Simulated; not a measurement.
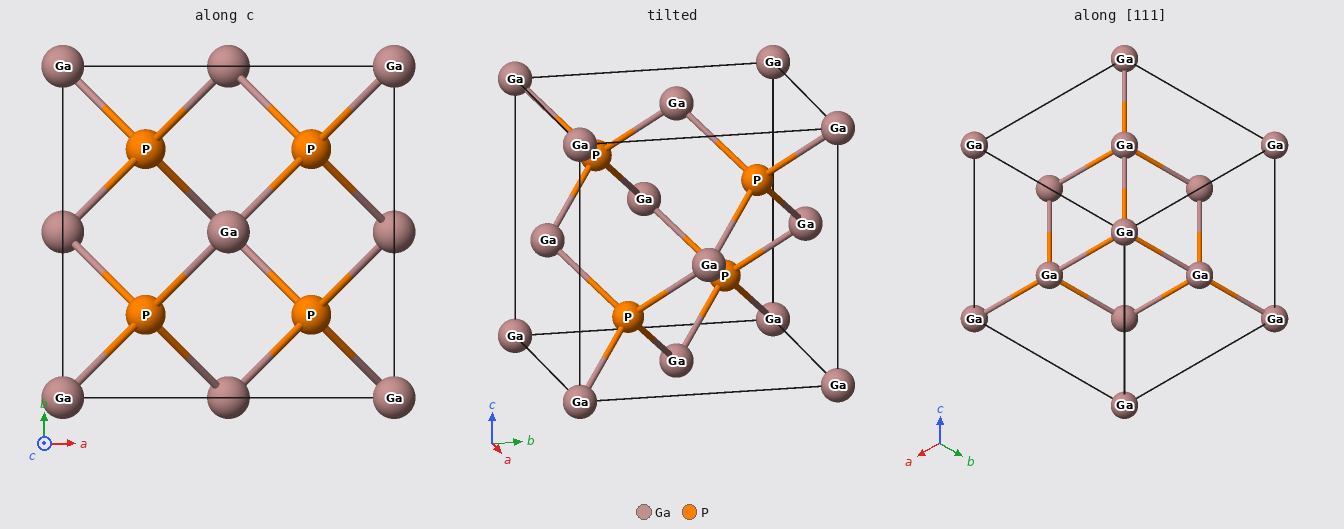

View along the c axis, slightly off an axis and along [111], drawn as a ball-and-stick model. Thin lines show the conventional unit cell, with boundary atoms drawn in all their periodic places. Cell: a = 5.506 Å, b = 5.506 Å, c = 5.506 Å, α = 90.00°, β = 90.00°, γ = 90.00°.

What can be read from this drawing?

- Its composition is GaP.
- The atoms follow space group F-43m (No. 216); the Bravais lattice is face-centred cubic.
- The prototype is zinc blende (sphalerite type).
- Content of the cell: 4 Ga, 4 P (Z = 4).
- The neighbours of Ga are four P in a tetrahedral arrangement at about 2.4 Å. About every P there are four Ga in a tetrahedral arrangement at about 2.4 Å.
- The bonds build a three-dimensional framework.

The model was built from a structure listed in the Materials Project, with elements exchanged, so it need not be a known form of the compound. Earlier steps of the study may have refined or changed the cell and positions. A calculation with the program used it as input.

Timing: the run behind this (6 atoms in its input, 3 SCF iterations) took 55 s of wall time on one thread of Intel Xeon 6975P-C (Granite Rapids), with a peak memory of 0.59 GiB. The host was shared with other jobs. The program was a development build.
